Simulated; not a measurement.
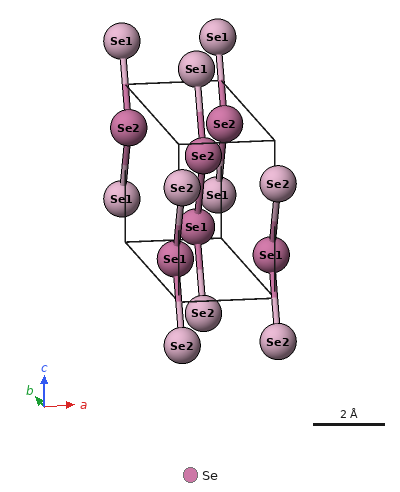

The structure (ball-and-stick view of the cell 2 times as large as that of the calculation, set on its symmetry axes, seen slightly off an axis; neighbours outside the cell are drawn fainter; atoms are numbered from 1 in the order of the input).

## Se: single-point calculation

Se (Cmcm, 2 atoms in the cell), computed with DFT r2SCAN, scalar-relativistic, plane waves, PAW, no spin polarisation.

The structure derives from a Materials Project entry. Figures and captions count atoms from 1; the log counts them from 0 in places.

Input file
```yaml
crystal:
  lattice:
    - [1.39426943, -4.039002765, 0.0]
    - [1.39426943, 4.039002765, 0.0]
    - [0.0, 0.0, 4.6134314]
  atoms:
    - { symbol: Se, position: [0.93565532, 0.06434468, 0.25] }
    - { symbol: Se, position: [0.06434468, 0.93565532, 0.75] }
basis:
  ecutwfc: 500
kpoints:
  mp_grid: { grid: [18, 18, 10] }
hamiltonian:
  xc: r2scan
scf:
  occupations: { method: gaussian, width: 0.15 }
output:
  forces: true
  stress: true
  eigenvalues: true
  write_density: true
  write_potential: true
  elf: true
  volumetric_format: npy
```

Hardware: 1 thread of an x86-64 CPU, shared host.

Launch command:
```bash
dft run input.yaml --threads 1 --pin off --max-ram 1228MiB --backend cpu --events-out ev --progress --plain --runs-dir out
```

What the program printed
```
Engine: dft, x86_64-unknown-linux-gnu
Pseudopotentials: kind: paw
Pseudopotential: Se, paw, valence charge 16, recommended cutoff 500 eV (meta_gga), Se.paw
Functional definition: r2SCAN
  parameter k0 = 0.174
  parameter k1 = 0.065
  parameter a1 = 4.9479
  exchange = r2scan_x(k0 = k0, k1 = k1, a1 = a1)
  correlation = r2scan_c
Crystal: 2 atoms, lattice volume = 51.961 Å³
Basis set: ecut = 500 eV, 1323 PW (Γ), exchange–correlation on 128×128×144 points (64 copies of the dense FFT grid, shifted against one another)
Bands: 20, of which v1, the nominal top of the filled ones, is band 16 counted from 1 (15 counted from 0)
Symmetry: 8 space group operations
Space group: Cmcm (ITA 63), of the structure as read, at distance tolerance 3.7e-5 Å
k-points: 546 of 3240
Non-local potential: Se, projectors of the file, l = 0: 2, l = 1: 2, l = 2: 3, l = 3: 1
PAW form: soft (Blöchl's): semilocal exchange-correlation on the pseudo side does not see the compensation charge
PAW frozen core: Se, regenerated for the run's functional (the file was generated under x = pbe(κ = 0.804, μ = 0.2195149727645171), c = pbe(β = 0.06672455060314922))
PAW one-centre angular grid: Se, 590 points (default); XC on 160 Gauss nodes
Initial density: superposition of atomic densities (neutral atoms: chi_scale 0, normalization atom), corrected by the library's trained network
Initial wavefunctions: pseudopotential atomic-orbital guess
Functional: x = r2scan, c = r2scan; τ floored in thin density (d = 2e-4 eV/Å³)
SCF iter   1: F=—  HF=-10955.826392 eV  |F-HF|=—  |Δ(HF+E_count)|=         —  Δρ=3.09e-3  dr2=3.31e-3  dr2_τ=3.61e-3  ethr=1.77e-3  ⟨swp⟩=5.0  Hψ=50127  notcnv=0
preconditioner: auto → Kerker (q_TF=auto, 2.517 Å⁻¹)  [metal: Δε(μ)=0.010 eV  Ē_g=11.630 eV  σ=0.150 eV  W_gap=0.04  n_scr=12 (ndim 8)  ℏωp=17.8 eV  f_vac=0.087  D(μ)=0.42/eV (n_scr^D=0)]
SCF iter   2: F=—  HF=-10955.833264 eV  |F-HF|=—  |Δ(HF+E_count)|=   6.87e-3  Δρ=2.06e-3  dr2=1.60e-3  dr2_τ=2.04e-5  ethr=1.03e-5  ⟨swp⟩=2.0  Hψ=24564  notcnv=0  defer=60
SCF iter   3: F=—  HF=-10955.833647 eV  |F-HF|=—  |Δ(HF+E_count)|=   3.83e-4  Δρ=9.05e-4  dr2=3.81e-4  dr2_τ=4.79e-6  ethr=5.00e-6  ⟨swp⟩=1.2  Hψ=10885  notcnv=0  defer=60
SCF iter   4: F=—  HF=-10955.833773 eV  |F-HF|=—  |Δ(HF+E_count)|=   1.26e-4  Δρ=1.86e-4  dr2=1.75e-5  dr2_τ=4.46e-7  ethr=1.19e-6  ⟨swp⟩=2.0  Hψ=14008  notcnv=0  defer=60
SCF iter   5: F=—  HF=-10955.833789 eV  |F-HF|=—  |Δ(HF+E_count)|=   1.61e-5  Δρ=4.31e-5  dr2=1.54e-6  dr2_τ=3.38e-8  ethr=5.47e-8  ⟨swp⟩=2.0  Hψ=17956  notcnv=0  defer=60
SCF iter   6: F=—  HF=-10955.833790 eV  |F-HF|=—  |Δ(HF+E_count)|=   8.61e-7  Δρ=1.31e-5  dr2=1.40e-7  dr2_τ=1.58e-9  ethr=4.81e-9  ⟨swp⟩=2.0  Hψ=14019  notcnv=0  defer=60
SCF iter   7: F=-10955.833790 eV  HF=-10955.833790 eV  |F-HF|=2.32e-9  |Δ(HF+E_count)|=   2.43e-8  Δρ=3.92e-6  dr2=1.51e-8  dr2_τ=1.36e-10  ethr=3.13e-10  ⟨swp⟩=9.4  Hψ=71691  notcnv=0
SCF 1 converged in 7 iterations: F = -10955.833790 eV  dr2 = 1.51e-8
  greatest PAW one-centre occupation: 1.000 electrons in one spin orbital (limit 2), on the Se atom at site 1 (counted from 0), in its partial waves of l = 2
```

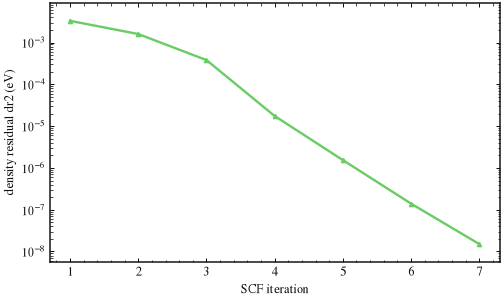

Convergence of the self-consistent field: density residual dr2 against the SCF iteration. The residual falls at every step.

```
SCF converged after 7 iterations
Free energy (F): -10955.833790 eV
Harris-Foulkes:  -10955.833790 eV  (|F-HF|=2.32e-9)
Internal energy: -10955.828952 eV  (E = F + TS)
E sigma→0 (E₀):  -10955.831371 eV
Entropy (-TS):   -0.004838 eV (-2.419 meV/atom)
Fermi energy:    7.466278 eV
--- Per-component energies (eV) ---
  E_band       = -828.845050
  E_kinetic    = 233.681000
  E_local      = -5051.166889  (includes V_loc(G=0)·N_el)
  E_nonlocal   = -1187.345090
  E_hartree    = 2482.508805
  E_xc         = -194.671100
  E_vxc        = -209.520393  (∫ρ·V_xc dr)
  E_paw        = -3851.976580  (= ΣΔE_a)
  E_vpaw       = 409.814909  (= ΣTr[D̂ρ^β])
  E_aug_tail   = -0.000413  (compensation charges beyond the density's cutoff)
  E_vtau       = 10.676292  (kinetic-family band-sum trace: ∫τ·v_τ [+ j·A + Jᵃ·Aᵃ] dr)
  E_ewald      = -3383.329145
  E_core_change = -3.529541  (= ΣΔE_core)
  E_smearing   = -0.004838  (= −TS)
  E_closure    = 0.000000  (closes the sum)
  Σ components = -10955.833790   (vs F -10955.833790, Δ=0.00e0)
--- Forces (eV/Å), atoms counted from 1 ---
  atom   1  Se     0.00000000    -0.15733863    -0.00000000
  atom   2  Se     0.00000000     0.15733863     0.00000000
  max |Σ_I F_I| component: 2.78e-17 eV/Å
--- Stress (GPa, compression-positive) ---
       -0.437128       0.000000      -0.000000
        0.000000      -0.429036       0.000000
       -0.000000       0.000000       1.141027
  P = ⅓ Tr σ = 0.0916 GPa (0.916 kbar)
--- Band table (eV; the first three rows and the last of 546) ---
  k-point 0: bands = ["-41.9873", "-41.9532", "-41.9428", "-41.9328", "-41.8331", "-41.8062", "-41.7535", "-41.7511", "-41.7370", "-41.7317", "-9.1879", "-4.9788", "0.5994", "4.9484", "5.1294", "9.5884", "10.0039", "12.1080", "13.4727", "14.7931"]
  k-point 1: bands = ["-41.9865", "-41.9527", "-41.9444", "-41.9333", "-41.8321", "-41.8067", "-41.7534", "-41.7512", "-41.7368", "-41.7317", "-9.1246", "-5.1880", "0.8332", "4.9052", "5.2597", "9.6373", "9.7513", "12.0278", "13.7983", "14.2989"]
  k-point 2: bands = ["-41.9842", "-41.9513", "-41.9489", "-41.9348", "-41.8291", "-41.8080", "-41.7532", "-41.7513", "-41.7361", "-41.7317", "-8.9357", "-5.7114", "1.4152", "4.7597", "5.6499", "9.2401", "9.7821", "11.8029", "13.5024", "14.3540"]
  k-point 545: bands = ["-41.9692", "-41.9692", "-41.9431", "-41.9431", "-41.8167", "-41.8167", "-41.7521", "-41.7521", "-41.7329", "-41.7329", "-7.4677", "-7.4677", "1.9484", "1.9484", "8.4627", "8.4627", "10.5798", "10.5798", "16.0060", "16.0060"]
```

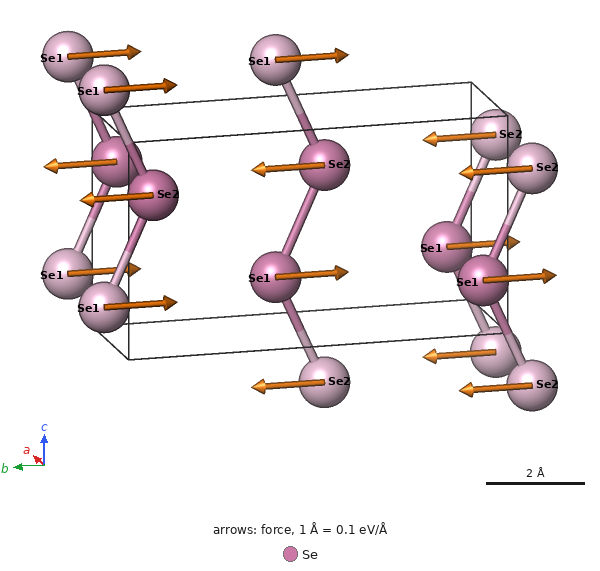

Forces on the atoms as orange arrows (ball-and-stick view of the cell 2 times as large as that of the calculation, set on its symmetry axes, seen at an oblique angle; neighbours outside the cell are drawn fainter; atoms are numbered from 1 in the order of the input). The largest act on Se1, Se2 (0.16 eV/Å). The geometry is not a stationary point of this energy.

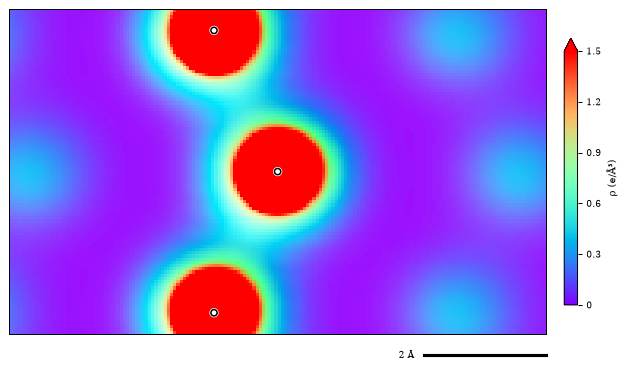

Valence electron density on the (100) plane of the conventional cell. Circles mark the nuclei in the plane (Se). Atoms in the plane: Se. Se–Se (2.53 Å): ρ is about 0.49 e/Å³ halfway. Away from the nuclei the density in this plane falls to 0.02 e/Å³ at its lowest. The fields are those of the smooth PAW valence density.

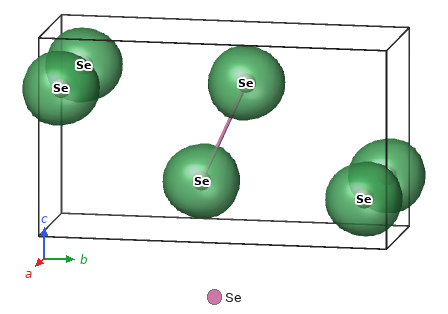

Isosurface of the valence charge density (pseudo) at 0.8 e/Å³ (green), seen slightly off an axis. Sticks mark near contacts. The outline is the cell set on symmetry axes. At this value the density breaks into separate islands; it holds about 75 % of the electrons treated as valence. It is pinched off along the Se–Se (2.53 Å) contacts. On the grid the lowest density along these lines, outside the cores, is 0.49 e/Å³ (Se–Se, 2.53 Å).

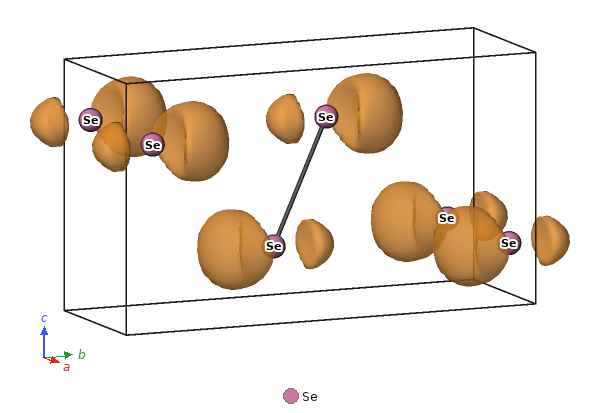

Isosurface of the electron localisation function at 0.8 (orange), seen slightly off an axis. Core shells and regions of very low density are left out. Sticks mark near contacts. The outline is the cell set on symmetry axes.

Summary

```json
{"quantity": "outcome", "value": "converged"}
{"quantity": "space group (tolerance 0.01 Å)", "value": "Cmcm (63)"}
{"quantity": "electrons treated", "value": "32"}
{"quantity": "free energy", "value": "−10955.8338 eV"}
{"quantity": "Fermi energy", "value": "7.466 eV"}
{"quantity": "gap on the k-point mesh", "value": "none (metallic)"}
{"quantity": "pressure", "value": "0.09 GPa"}
{"quantity": "largest force (length of the vector)", "value": "0.157 eV/Å"}
{"quantity": "wall time", "value": "25 s"}
{"quantity": "peak memory", "value": "0.95 GiB"}
```
